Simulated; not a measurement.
# EuAl₄RhSi₂: magnetic order against temperature

EuAl₄RhSi₂, tetragonal, space group P4/mmm (No. 123), with a = 4.176 Å and c = 8.289 Å. Classical Heisenberg spins (720 of them), simulated by Monte Carlo with exchange couplings computed with PBEsol with a Hubbard term (U − J = 6.0 eV on Eu, a chosen value on which the result depends).

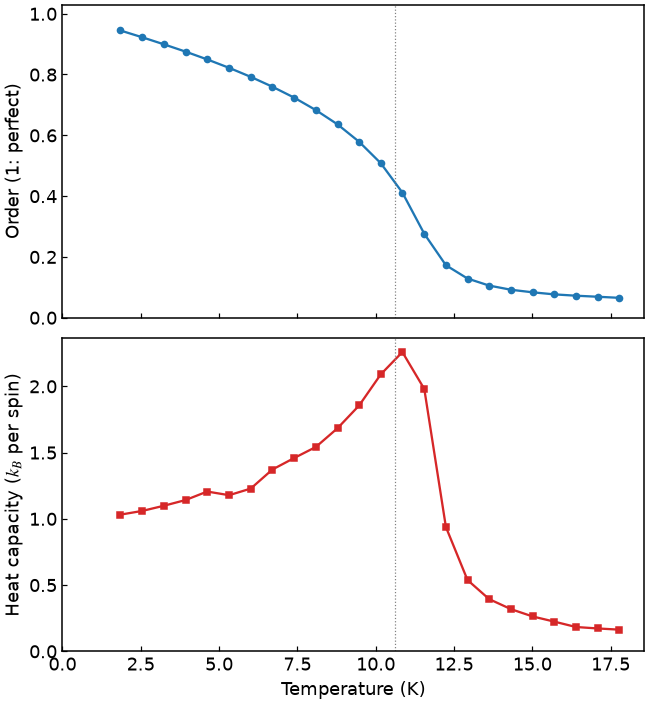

The heat capacity peaks near 10.6 K, where the antiferromagnetic order breaks down; the grid of temperatures makes this uncertain by some 0.7 K. Mean-field theory with the same couplings puts the transition at 14.5 K, about 40 % higher, because it leaves out the fluctuations of neighbouring spins. Couplings and temperature belong to the order that was computed; the real material may order differently. Above the peak a little order remains because the simulated piece of crystal is finite, and the scatter of the points is statistical. Towards low temperature the heat capacity tends to one k_B per spin, not to zero: the spins are classical vectors.

Measured cost: 65 min on 4 threads of Arm Neoverse V1, shared host (SCF, exchange couplings and bands, from a saved state, PBEsol+U, spin-polarised, EuAl4Si2Rh, 16 atoms, k-mesh 8×4×4, cutoff 420 eV). The earlier runs whose files it reads are not counted.
